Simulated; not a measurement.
# TiO₂: band gap by functional

Rutile (TiO₂) (space group P4₂/mnm, No. 136), a = 4.592 Å and c = 2.939 Å. Every run used the same cell, in the unnamed code. It was relaxed with PBEsol.

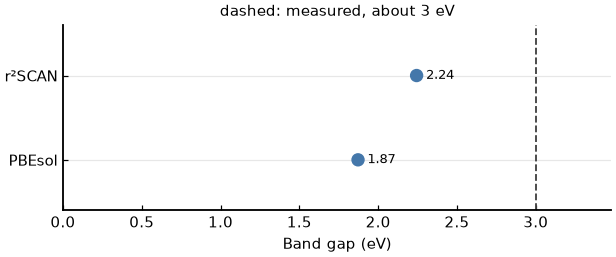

PBEsol gives the smallest gap, 1.87 eV, and r²SCAN the largest, 2.24 eV. Beside the measured gap of about 3 eV, PBEsol lies 38 % too low and r²SCAN 25 % too low. Both place the band edges at Γ, so the gap is direct.

Values given without a source come from calculations.

Measured cost of this study's runs, whether or not they are used above (unnamed code, PBEsol, TiO2, 6 atoms, cutoff 600 eV), all on 4 threads of Arm Neoverse V1, shared host:

| run | k-mesh | dense mesh | runs | wall time |
| --- | --- | --- | --- | --- |
| SCF | 4×4×6 | – | 1 | 1.2 s |
| cell relaxation | 6×6×8 | – | 2 | 8.8 to 11 s each |
| SCF, dense-mesh levels and bands, from a saved state | 6×6×8 | 10×10×16 | 1 | 8.1 s |
| SCF and states at listed k-points, from a saved state | 6×6×8 | – | 1 | 7.7 s |
| relaxation of atoms and states at listed k-points | 4×4×6 | – | 6 | 3.9 to 6.6 s each |
| DFPT phonons | 6×6×8 | – | 1 | 1.7 min |

Each time is that of one step. Some steps read the files of earlier runs, which need not all be listed here.
